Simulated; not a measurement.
# O on the P site in BP: how the atoms around it move

O on the P site in BP, a crystal with space group F4̄3m: charge state +1, in a supercell of 54 atoms whose total spin moment was set to 2 μB. The atoms were relaxed with r²SCAN.

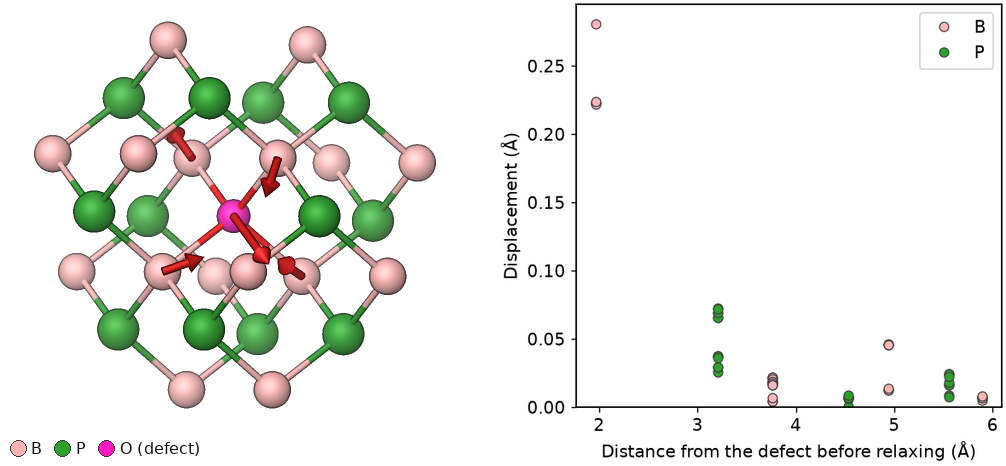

Left: the surroundings of the defect before relaxing, with arrows 4 times as long as the displacements. Right: how far each other atom moves.

The nearest neighbours of the O atom are four B. Some of them move toward it and others away: B from 1.96 Å to 1.65–2.66 Å. O itself leaves the site's centre by 0.42 Å. The largest displacement of another atom is 0.28 Å; beyond 4.8 Å, half the shortest distance between a defect and its periodic image, no atom moves by more than 0.05 Å.

Measured cost: 12 min on 4 threads of Arm Neoverse V1, shared host (relaxation of atoms, r2SCAN, spin-polarised, B27P26O, 54 atoms, charge +1, k-mesh 2×2×2, cutoff 500 eV).
